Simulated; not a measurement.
# Ge on the Mg site in MgF₂: how the atoms around it move

Ge on the Mg site in MgF₂, a crystal with space group P4₂/mnm: charge state +2, in a supercell of 72 atoms. The atoms were relaxed with PBEsol.

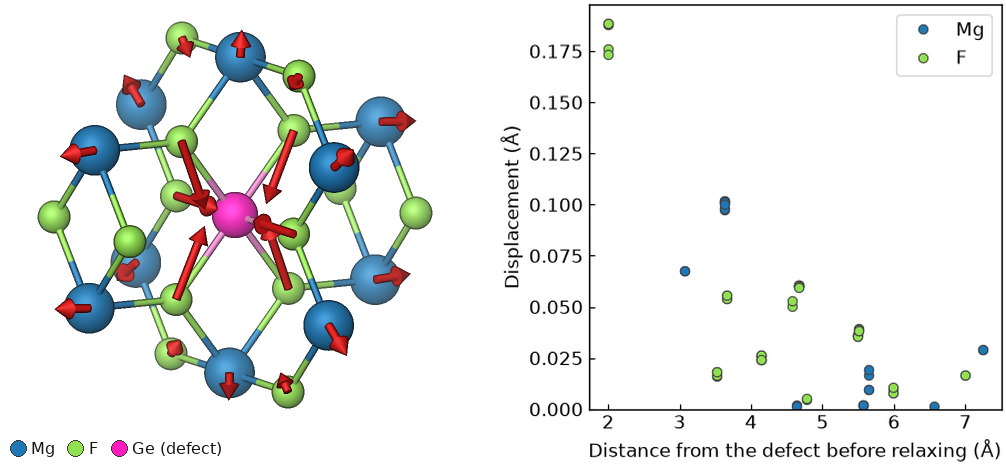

Left: the surroundings of the defect before relaxing, with arrows 8 times as long as the displacements. Right: how far each other atom moves.

The nearest neighbours of the Ge atom are six F. Their distance from it shrinks from 2.00 to 1.82 Å on average. The largest displacement of another atom is 0.19 Å; beyond 4.6 Å, half the shortest distance between a defect and its periodic image, no atom moves by more than 0.07 Å.

Cost of the run (relaxation of atoms, PBEsol, Mg23GeF48, 72 atoms, charge +2, k-mesh 1×1×1, cutoff 420 eV): 90 s of wall time on 4 threads of Arm Neoverse V1, shared host.
